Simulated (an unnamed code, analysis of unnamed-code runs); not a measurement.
# Charge state +1 of V_Br (site 2) in Li6MgBr8 (Fm-3m), part 2 of 2

Aim: the structure, spin and electronic states of V_Br (site 2) in Li6MgBr8 (Fm-3m) with charge +1. The model is a cell of 60 host atoms with 1 Br taken out.

unnamed code; plane-wave PAW DFT, r2SCAN; relaxation and single points of a defect supercell at fixed charge in a uniform background.

So far: The starting structure; Geometry, r2SCAN.

## 3. Single point on the relaxed structure

Level of this step: plane-wave PAW DFT, r2SCAN; single point of a charged defect supercell on the structure relaxed with r2SCAN (unnamed code).

This run also reports how far each state near the gap is spread.

The input, qp1.point/input.yaml:

```yaml
crystal:
  checkpoint: "../qp1.relax_smeared.run"
  host: checkpoint
total_charge: 1
basis:
  ecutwfc: 500
  xc_grid: 2
hamiltonian:
  xc: r2scan
kpoints:
  mp_grid: { grid: [1, 1, 1] }
scf:
  occupations: { method: fermi_dirac, width: 0.01 }
  max_iter: 100
output:
  forces: true
  eigenvalues: true
  charged_corrections:
    epsilon: 3.52
    static_epsilon: 11.03
    defect_position: [0.25, 0.25, 0.75]
  eigenstates: { localisation: true }
  populations: true
  band_densities: [{ bands: [v1, v1] }, { bands: [c1, c1] }]
  write_density: true
  write_potential: true
  volumetric_format: npy
  elf: true
checkpoint:
  read: "../qp1.relax_smeared.run"
  write: "../qp1.point.run"
  compress: false
  write_wavefunctions: false
  write_every: 100000
```

Run with:

```bash
$ dft run input.yaml --threads 4 --pin off --max-ram 7536MiB --backend cpu --events-out ev --progress --plain --runs-dir out
```

Numbers of over 12 decimals in the logs are rounded to 6 here.

The program printed:

```text
[...]
crystal.checkpoint: the structure is that of <dir>, a `relax` run, at its step 4: its result, under r2scan at a charge of 1 e; 59 atoms read, 0 with a starting moment; crystal.structure_sha256 for this input is
[...]
Crystal: 59 atoms, lattice volume = 1323.613 Å³
Basis set: ecut = 500 eV, 33401 PW (Γ), exchange–correlation on 162×162×162 points (8 copies of the dense FFT grid, shifted against one another)
Bands: 223, of which v1, the nominal top of the filled ones, is band 164 counted from 1 (163 counted from 0)
Symmetry: 1 space group operations
[...]
k-points: 1
[...]
Stability of the state it starts from, as read at its close in the unpolarized treatment: not read negative (Ritz values of 1 − χ₀K, real part plus size of imaginary part, from 0.99 to 1.3, by its mixing steps under no symmetry)
[...]
SCF iter   1: F=—  HF=-99312.674769 eV  |F-HF|=—  |Δ(HF+E_count)|=         —  Δρ=4.80e-7  dr2=2.53e-9  dr2_τ=8.60e-11  ethr=2.46e-12  ⟨swp⟩=5.0  Hψ=536  notcnv=0
[...]
SCF iter   2: F=-99312.674769 eV  HF=-99312.674769 eV  |F-HF|=1.27e-9  |Δ(HF+E_count)|=   1.85e-9  Δρ=2.86e-7  dr2=1.01e-9  dr2_τ=3.11e-11  ethr=1.00e-12  ⟨swp⟩=6.0  Hψ=970  notcnv=0
SCF 1 converged in 2 iterations: F = -99312.674769 eV  dr2 = 1.01e-9
[...]
SCF converged after 2 iterations
Free energy (F): -99312.674769 eV
[...]
Internal energy: -99312.674769 eV  (E = F + TS)
E sigma→0 (E₀):  -99312.674769 eV
Fermi energy:    4.082885 eV
[...]
--- Forces (eV/Å), atoms counted from 1 ---
  atom   1  Li     0.00005924    -0.00016136     0.00083152
  atom   2  Li    -0.00063776    -0.00025364     0.00012053
  [... 4 atoms left out ...]
  atom   7  Li     0.00051068    -0.00034569    -0.00022095
  [... 1 atom left out ...]
  atom   9  Li     0.00019525    -0.00046208    -0.00128861
  [... 3 atoms left out ...]
  atom  13  Li     0.00064861    -0.00112210     0.00011536
  [... 3 atoms left out ...]
  atom  17  Li    -0.00095930     0.00085963    -0.00088651
  [... 3 atoms left out ...]
  atom  21  Li    -0.00019669     0.00126309     0.00146226
  [... 14 atoms left out ...]
  atom  36  Br     0.00111710     0.00091777    -0.00112188
  [... 4 atoms left out ...]
  atom  41  Br    -0.00008071    -0.00033907    -0.00079381
  [... 3 atoms left out ...]
  atom  45  Br     0.00064274    -0.00189549    -0.00000936
  [... 7 atoms left out ...]
  atom  53  Br     0.00162956    -0.00143048     0.00035481
  [... 6 atoms left out ...]
  max |Σ_I F_I| component: 1.01e-3 eV/Å
--- Charged-cell corrections in eV (Makov–Payne, q = +1.000 e, ε = 3.520 of the electrons, 11.030 with the ions) ---
[...]
E_corr1          = +0.528563  (monopole, q²α_M/2εL)
  F Makov-Payne    = n/a  (the rows are of the electrons' constant alone; dft place-levels tells what screens the charge)
[...]
--- Band table (eV) ---
[...]
--- Löwdin populations: 59 sites ---
  site symbol       q [e]
     0     Li      2.3749
     1     Li      2.3683
  [... 4 atoms left out ...]
     6     Li      2.3682
  [... 1 atom left out ...]
     8     Li      2.3683
  [... 3 atoms left out ...]
    12     Li      2.3682
  [... 3 atoms left out ...]
    16     Li      2.3683
  [... 3 atoms left out ...]
    20     Li      2.3682
  [... 14 atoms left out ...]
    35     Br      7.5850
  [... 4 atoms left out ...]
    40     Br      7.5850
  [... 3 atoms left out ...]
    44     Br      7.5850
  [... 7 atoms left out ...]
    52     Br      7.5850
  [... 6 atoms left out ...]
  spilling = 0.005641 (of n_electrons = 328.000000)
--- Band densities, each state counted as filled ---
  window                                       electrons  max residual (eV)  cut levels
  bands: [v1, v1]                               2.000000             1.6e-9           1
  bands: [c1, c1]                               2.000000             4.5e-5           0
```

Elapsed: 12 s, on 4 threads of Arm Neoverse V1, shared host; peak memory 1.7 GiB; 44 s of CPU time.

From eigenstates.tsv, first k-point; energies on the run's zero. The participation number counts the atoms that a state is spread over, of 59; bands count from 0.

```tsv
spin	band	energy (eV)	occupation	participation	largest share on	share
both	158	1.357	2.00	20.9	Br57	0.09
both	159	1.357	2.00	21.1	Br37	0.08
both	160	1.357	2.00	18.5	Br43	0.08
both	161	1.561	2.00	35.4	Br50	0.04
both	162	1.561	2.00	35.4	Br43	0.04
both	163	1.561	2.00	35.4	Br47	0.04
both	164	6.594	0.00	18.3	Li2	0.09
both	165	7.355	0.00	29.9	Mg27	0.07
both	166	8.014	0.00	51.2	Br32	0.04
both	167	8.214	0.00	55.3	Li2	0.03
both	168	8.214	0.00	51.9	Li11	0.03
```

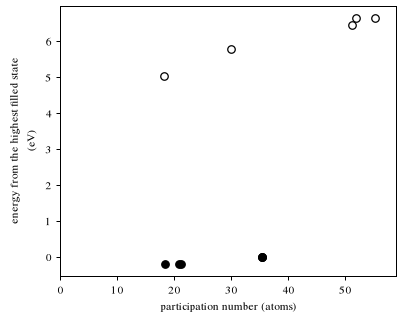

States next to the filling edge at the first k-point: energy against spread. Filled marks are occupied, open marks empty.

Under r2SCAN at the zone centre alone, the highest filled state is spread over 35 of 59 atoms, and the lowest empty one, 5.03 eV above it, is spread over 18 of 59 atoms.

Valence electrons by atom (Löwdin), nearest atoms first, with the excess over far atoms of the same element, which can also hold differences between inequivalent host sites (the log counts sites from 0):

```tsv
atom	distance from the centre (Å)	electrons	excess
Li2	2.98	2.368	-0.007
Li9	2.99	2.368	-0.007
Li17	2.99	2.368	-0.007
Li21	3.00	2.368	-0.007
Li7	3.00	2.368	-0.007
Li13	3.01	2.368	-0.007
Br53	3.78	7.585	0.003
Br41	3.78	7.585	0.003
```

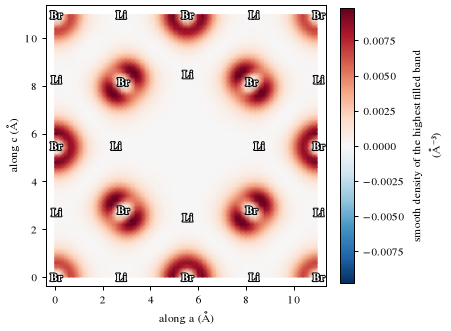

Smooth density of the highest filled band in the ac plane at fractional y = 0.250, through the centre, with atoms of Li and Br within 0.45 Å of it.

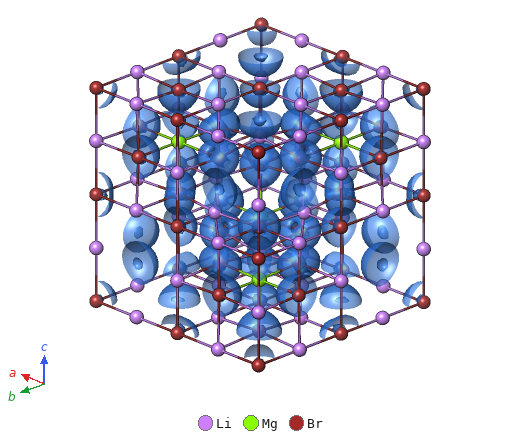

Surface of smooth density of the highest filled band = 0.0055 Å⁻³, which holds about 50 % of the integral of its size.

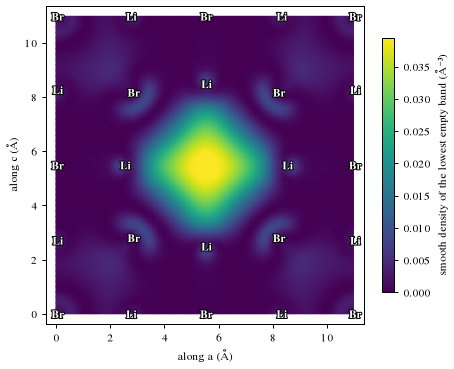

Smooth density of the lowest empty band in the ac plane at fractional y = 0.250, through the centre, with atoms of Li and Br within 0.45 Å of it.

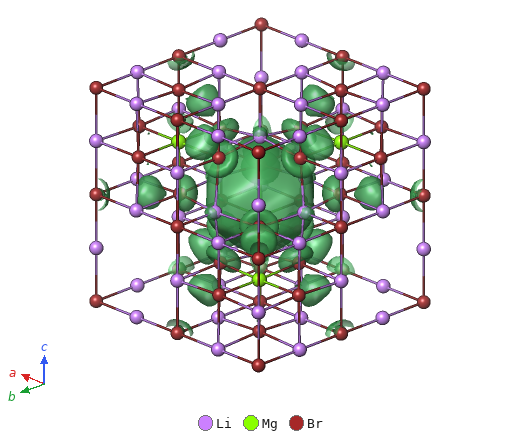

Surface of smooth density of the lowest empty band = 0.0027 Å⁻³, which holds about 70 % of the integral of its size.

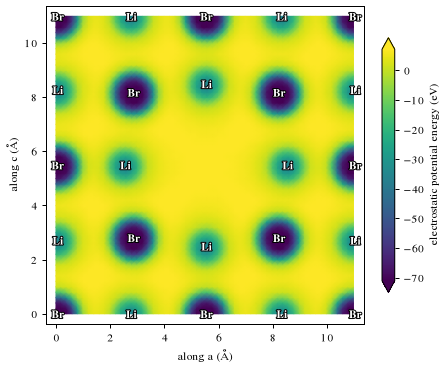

Electrostatic potential energy in the ac plane at fractional y = 0.250, through the centre, with atoms of Li and Br within 0.45 Å of it. With pseudopotentials it is smooth inside the atoms' cores, unlike the true potential.

From the caveats of place-levels on the r2SCAN run of this state at the zone centre alone, each cut to its opening words:

- charge +1: its only k-point is the zone centre, where a defect's energies can be off by tenths of an eV or more

## 4. Summary of results

```json
{"charge": "+1", "total moment": "none, the run has no spin polarisation", "energy gained in the first finished relaxation of this state as set up": "1.22 eV, from the randomly displaced start", "largest displacement from the ideal sites": "0.25 Å", "atoms nearest to the centre": "Li 2.98, Li 2.99, Li 2.99, Li 3.00, Li 3.00, Li 3.01 Å", "correction by place-levels, image charge and alignment (r2SCAN)": "-0.06 eV", "highest filled state at the first k-point": "spread over 35 of 59 atoms", "lowest empty state at the first k-point": "5.03 eV above it, spread over 18 of 59 atoms"}
```

What this shows: At charge +1 the cell relaxes by 1.22 eV from its start (a figure that depends in part on that start) in its first finished relaxation; after the last one (r2SCAN) atoms stand up to 0.25 Å from the ideal sites; at the first k-point the highest filled state is spread over 35 of 59 atoms and the lowest empty one lies 5.03 eV above it. place-levels (r2SCAN) holds charge +1 at 0 μB, and puts (+1/0) at 4.23 eV above the valence top, with a gap of 5.58 eV. The energy fell by 1.219 eV from the randomly displaced start; against the sites as typed, Li17 ends farthest off, by 0.25 Å, once the mean shift is taken out. Against a neutral run at the same places, place-levels reads the difference in charge as narrow (1.27 Å where it is widest against the cell, wide from 1.90 Å); the carrier so read can be that of either run. Keep in mind: sampling at the zone centre alone can move energies of charged and open-shell states by tenths of an eV or more in cells of this size; r2SCAN makes the gap too small and tends to spread out bound carriers.

[Logs are printed without paths, hosts, clocks, repeated set-up lines and the standing remarks that a program may print on its own settings, such as how far it seeks lower states.]

[Hosts, paths, dates, database ids (printed as entryN), source tags and the programs' standing remarks are cut or masked in the printed files.]

[A defect's name tells the site on which it was built; relaxed atoms can leave that site.]

[For some hosts the program warned that the k-mesh of the response run may be too coarse for force constants and the static dielectric constant; such warnings are not shown here.]
